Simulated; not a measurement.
# Run report: TiO, single-point calculation

TiO (2 atoms in the cell), computed with DFT PBEsol, scalar-relativistic, plane waves, PAW, PAW set soft_1, no spin polarisation.

The structure derives from an entry of the Crystallography Open Database.

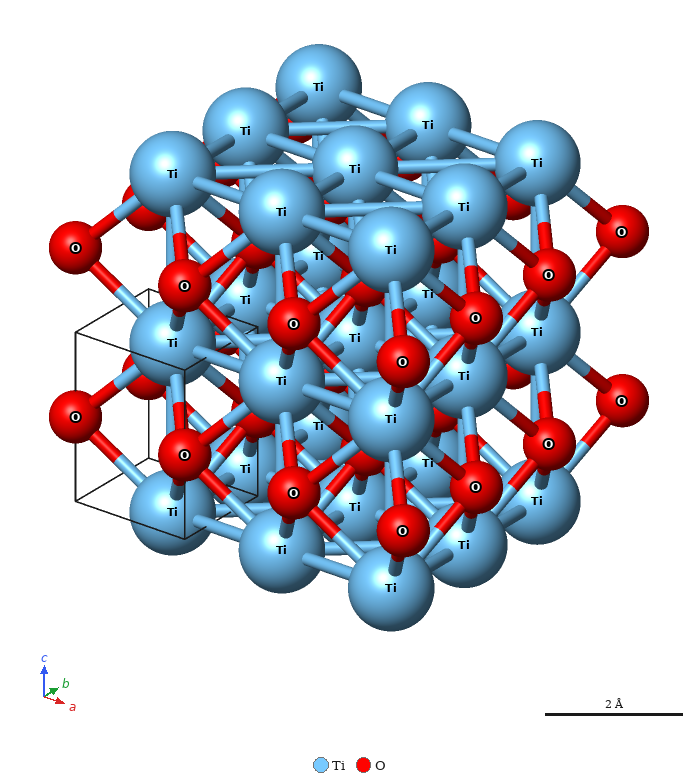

The input geometry (ball-and-stick view of the cell of the calculation, repeated 3 × 3 × 2, seen slightly off an axis). Near neighbours in the crystal (not all of them lie inside the picture): Ti has 6 O at 2.02 Å and 8 Ti at 2.57 to 2.70 Å; O has 6 Ti at 2.02 Å.

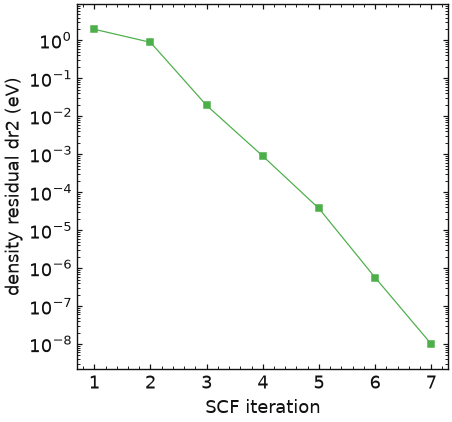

Convergence of the self-consistent field: density residual dr2 against the SCF iteration. The residual falls at every step.

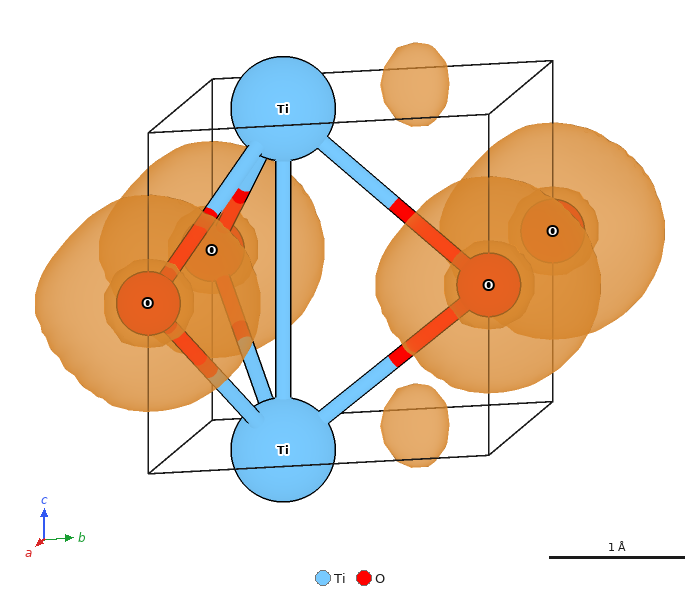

Isosurface of the electron localisation function at 0.65 (orange), seen slightly off an axis. Core shells and regions of very low density are left out. Sticks mark near contacts. The outline is the cell set on symmetry axes. Profiles from the grid: Ti–O (2.02 Å): the ELF is about 0.15 at the midpoint (a polar contact without a shared pair, in a metal). Ti–Ti (2.57 Å): the ELF is about 0.15 at the midpoint (no localised pair between them). Core electrons are frozen (PAW), so the fields are smoothed inside the atomic spheres.

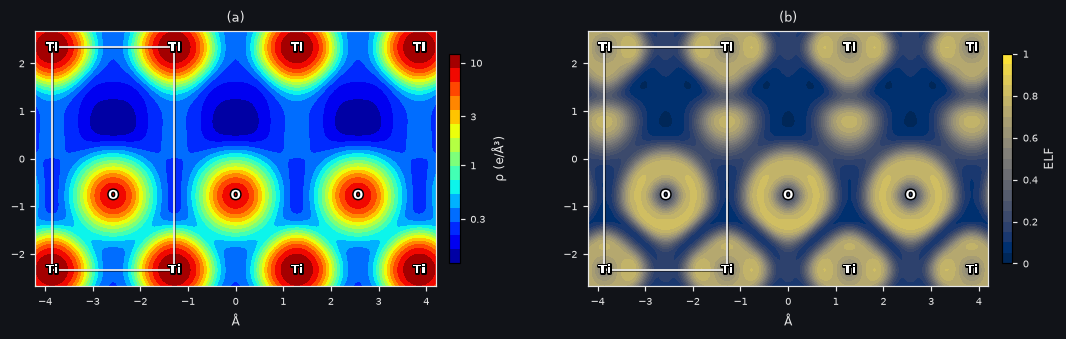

(a) valence electron density; (b) ELF on the (110) plane of the conventional cell. The section cuts through Ti and O sites. Ti–O (2.02 Å): the density is about 0.58 e/Å³ at the midpoint; the ELF is about 0.15 at the midpoint; a polar contact without a shared pair, in a metal. Ti–Ti (2.57 Å): ρ at the midpoint is about 0.3 e/Å³; the ELF is about 0.15 at the midpoint (no shared electron pair). Away from the nuclei the density in this plane falls to 0.11 e/Å³ at its lowest. The strong features right at Ti lie inside the PAW spheres (semicore, d or f shells) and say nothing about bonding.

The input and output of the run follow.

The input
```yaml
crystal:
  lattice:
    - [2.6956, 0.0, 0.0]
    - [-1.3478, 2.3344580784, 0.0]
    - [0.0, 0.0, 2.5703]
  atoms:
    - { symbol: Ti, position: [0.6666666667, 0.3333333333, 0.0] }
    - { symbol: O, position: [0.0, 0.0, 0.5] }
basis:
  ecutwfc: 520.0
kpoints:
  mp_grid: { grid: [18, 18, 16] }
hamiltonian:
  xc: pbesol
  pseudopotentials: { kind: paw, paw: { folder: soft_1 } }
scf:
  occupations: { method: gaussian, width: 0.15 }
output:
  forces: true
  stress: true
  eigenvalues: true
  write_density: true
  write_potential: true
  elf: true
  volumetric_format: npy
```

Launched with:
```bash
dft run input.yaml --threads 1 --pin off --max-ram 2048MiB --backend cpu --events-out ev --progress --plain --runs-dir out
```

Output
```
Warning: [file] the record states the generating functional pbe (its physics header spells it `PBE`), which answers neither for hamiltonian.xc's functional nor for the pbesol family's — results may be inconsistent (PPs are generated against a specific XC)
Warning: [file] the record states the generating functional pbe (its physics header spells it `PBE`), which answers neither for hamiltonian.xc's functional nor for the pbesol family's — results may be inconsistent (PPs are generated against a specific XC)
Engine: dft, aarch64-unknown-linux-gnu
Pseudopotentials: kind: paw
Pseudopotential: Ti, paw, valence charge 12, recommended cutoff 420 eV (normal), [file]
Pseudopotential: O, paw, valence charge 6, recommended cutoff 420 eV (normal), [file]
Functional definition: PBEsol
  exchange = pbesol_x
  correlation = pbesol_c
Crystal: 2 atoms, lattice volume = 16.174 Å³
Basis set: ecut = 520 eV, 405 PW (Γ), exchange–correlation on 48×48×40 points (8 copies of the dense FFT grid, shifted against one another)
Bands: 13, of which v1, the nominal top of the filled ones, is band 9 counted from 1 (8 counted from 0)
Symmetry: 12 space group operations
Space group: P-6m2 (ITA 187), of the structure as read, at distance tolerance 2.5e-5 Å
k-points: 333 of 5184 (time reversal used)
Non-local potential: Ti, projectors of the file, l = 0: 3, l = 1: 2, l = 2: 3, l = 3: 1
Non-local potential: O, projectors of the file, l = 0: 2, l = 1: 2, l = 2: 1
PAW form: soft (Blöchl's): semilocal exchange-correlation on the pseudo side does not see the compensation charge
PAW frozen core: Ti, regenerated for the run's functional, and the local potential with it (the file was generated under x = pbe(κ = 0.804, μ = 0.2195149727645171), c = pbe(β = 0.06672455060314922))
PAW frozen core: O, regenerated for the run's functional, and the local potential with it (the file was generated under x = pbe(κ = 0.804, μ = 0.2195149727645171), c = pbe(β = 0.06672455060314922))
PAW one-centre angular grid: Ti, 590 points (default); XC on 64 Gauss nodes
PAW one-centre angular grid: O, 110 points (default); XC on 64 Gauss nodes
Initial density: superposition of atomic densities (chi_scale 0.1, normalization cell, long waves kept (reshape's long-wave potential 0.00 eV rms))
Initial wavefunctions: pseudopotential atomic-orbital guess
Functional: x = pbesol(κ = 0.804, μ = 0.12345679012345678), c = pbesol(β = 0.046)
SCF iter   1: F=—  HF=-3037.343812 eV  |F-HF|=—  |Δ(HF+E_count)|=         —  Δρ=1.17e-1  dr2=1.96e0  ethr=3.10e-3  ⟨swp⟩=4.9  Hψ=21782  notcnv=0
preconditioner: auto → none  [metal: Δε(μ)=0.066 eV  Ē_g=20.850 eV  σ=0.150 eV  W_gap=0.24  n_scr=8 (ndim 8)  ℏωp=36.9 eV  f_vac=0.000  D(μ)=0.13/eV (n_scr^D=0)  sad-step TF]
SCF iter   2: F=—  HF=-3037.166315 eV  |F-HF|=—  |Δ(HF+E_count)|=   1.77e-1  Δρ=7.31e-2  dr2=8.88e-1  ethr=3.10e-3  ⟨swp⟩=2.0  Hψ=8309  notcnv=0
SCF iter   3: F=—  HF=-3036.974830 eV  |F-HF|=—  |Δ(HF+E_count)|=   1.91e-1  Δρ=1.05e-2  dr2=1.93e-2  ethr=3.10e-3  ⟨swp⟩=2.3  Hψ=7098  notcnv=0
SCF iter   4: F=—  HF=-3036.970544 eV  |F-HF|=—  |Δ(HF+E_count)|=   4.29e-3  Δρ=3.20e-3  dr2=8.96e-4  ethr=1.07e-4  ⟨swp⟩=1.2  Hψ=7235  notcnv=0
SCF iter   5: F=—  HF=-3036.970258 eV  |F-HF|=—  |Δ(HF+E_count)|=   2.86e-4  Δρ=6.39e-4  dr2=3.73e-5  ethr=4.98e-6  ⟨swp⟩=2.0  Hψ=7327  notcnv=0
SCF iter   6: F=—  HF=-3036.970255 eV  |F-HF|=—  |Δ(HF+E_count)|=   2.36e-6  Δρ=8.38e-5  dr2=5.65e-7  ethr=2.07e-7  ⟨swp⟩=2.0  Hψ=6997  notcnv=0
SCF iter   7: F=-3036.970255 eV  HF=-3036.970255 eV  |F-HF|=1.22e-9  |Δ(HF+E_count)|=   4.52e-9  Δρ=1.43e-5  dr2=1.00e-8  ethr=5.56e-10  ⟨swp⟩=9.1  Hψ=27789  notcnv=0
SCF 1 converged in 7 iterations: F = -3036.970255 eV  dr2 = 1.00e-8
  greatest PAW one-centre occupation: 0.999 electrons in one spin orbital (limit 2), on the Ti atom at site 0 (counted from 0), in its partial waves of l = 1
SCF converged after 7 iterations
Free energy (F): -3036.970255 eV
Harris-Foulkes:  -3036.970255 eV  (|F-HF|=1.22e-9)
Internal energy: -3036.969498 eV  (E = F + TS)
E sigma→0 (E₀):  -3036.969876 eV
Entropy (-TS):   -0.000758 eV (-0.379 meV/atom)
Fermi energy:    20.585737 eV
--- Per-component energies (eV) ---
  E_band       = -40.482665
  E_kinetic    = 462.564584
  E_local      = -832.786841  (includes V_loc(G=0)·N_el)
  E_nonlocal   = 117.842478
  E_hartree    = 336.759030
  E_xc         = -190.143238
  E_vxc        = -241.454215  (∫ρ·V_xc dr)
  E_paw        = -1176.732673  (= ΣΔE_a)
  E_vpaw       = -220.168089  (= ΣTr[D̂ρ^β])
  E_aug_tail   = 0.000168  (compensation charges beyond the density's cutoff)
  E_ewald      = -1754.647678
  E_core_change = 0.174672  (= ΣΔE_core)
  E_smearing   = -0.000758  (= −TS)
  E_closure    = -0.000000  (closes the sum)
  Σ components = -3036.970255   (vs F -3036.970255, Δ=0.00e0)
--- Forces (eV/Å), atoms counted from 1 ---
  atom   1  Ti     0.00000000     0.00000000     0.00000000
  atom   2  O      0.00000000     0.00000000     0.00000000
  max |Σ_I F_I| component: 2.96e-16 eV/Å
--- Stress (GPa, compression-positive) ---
       45.008681      -0.000000       0.000000
        0.000000      45.008681       0.000000
        0.000000       0.000000      80.362290
  P = ⅓ Tr σ = 56.7932 GPa (567.932 kbar)
--- Band table (eV; the first three rows and the last of 333) ---
  k-point 0: bands = ["-36.7533", "-12.7646", "-12.4969", "-12.4969", "-2.5853", "13.6514", "13.6514", "14.9108", "17.0111", "23.0105", "23.0105", "23.1846", "23.3585"]
  k-point 1: bands = ["-36.7453", "-12.8367", "-12.4917", "-12.4917", "-2.5028", "13.6733", "13.6733", "14.5553", "17.3478", "22.6115", "22.6115", "23.3152", "23.6428"]
  k-point 2: bands = ["-36.7226", "-13.0373", "-12.4767", "-12.4767", "-2.2696", "13.7353", "13.7353", "13.7970", "18.0732", "22.0470", "22.0470", "23.6861", "23.8760"]
  k-point 332: bands = ["-36.2923", "-13.7494", "-13.2389", "-13.0910", "-1.2412", "10.1082", "11.6502", "13.8044", "20.4332", "23.2087", "24.3407", "25.1322", "25.6194"]
```

Summary

```csv
quantity,value
outcome,converged
space group (tolerance 0.01 Å),P-6m2 (187)
electrons treated,18
free energy,−3036.9703 eV
Fermi energy,20.586 eV
gap on the k-point mesh,none (metallic)
pressure,56.79 GPa
largest force (length of the vector),under 0.001 eV/Å
hardware,"1 thread of Arm Neoverse N1, 98 GiB of memory available, shared host"
wall time,23 s
peak memory,0.38 GiB
```

Remarks

Warnings of the run: the PAW datasets were made with another functional.
